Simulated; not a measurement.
# CdBr₂: Seebeck coefficient, conductivity and power factor with electrons

CdBr₂ (space group R3̄m, No. 166); a = 3.917 Å and c = 18.284 Å, at 300 K. Bands from Quantum ESPRESSO (LDA, 12 × 12 × 12 k-points) were interpolated to a fine mesh. The Boltzmann equation is solved for rigid bands with a constant relaxation time τ.

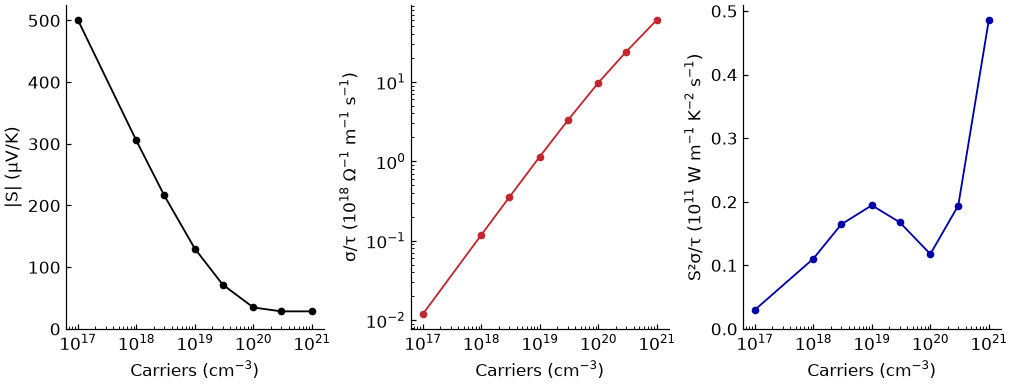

Here S²σ/τ still rises at 10²¹ cm⁻³, the heaviest doping shown, where |S| is 28 µV/K. To turn this into a power factor one needs τ, which these bands don't give: with τ = 10 fs it would be 4.9 µW cm⁻¹ K⁻². Dopants may not dissolve in such amounts. Spin–orbit coupling is left out.

Values given without a source come from calculations.

Measured cost of this study's runs, whether or not they are used above (Quantum ESPRESSO's pw.x, LDA, CdBr2, 3 atoms, cutoff 40 Ry), all on 4 MPI ranks of Arm Neoverse V1, shared host:

| run | k-mesh | dense mesh | runs | wall time |
| --- | --- | --- | --- | --- |
| SCF | 6×6×6 | – | 2 | 19 s each |
| cell relaxation | 6×6×6 | – | 1 | 4.3 min |
| states at fixed density | 12×12×12 | 12×12×12 | 1 | 90 s |
| bands at fixed density | – | – | 4 | 17 to 97 s each |

Each time is that of one step. Some steps read the files of earlier runs, which need not all be listed here.

[This study's Quantum ESPRESSO runs used version 7.5.]
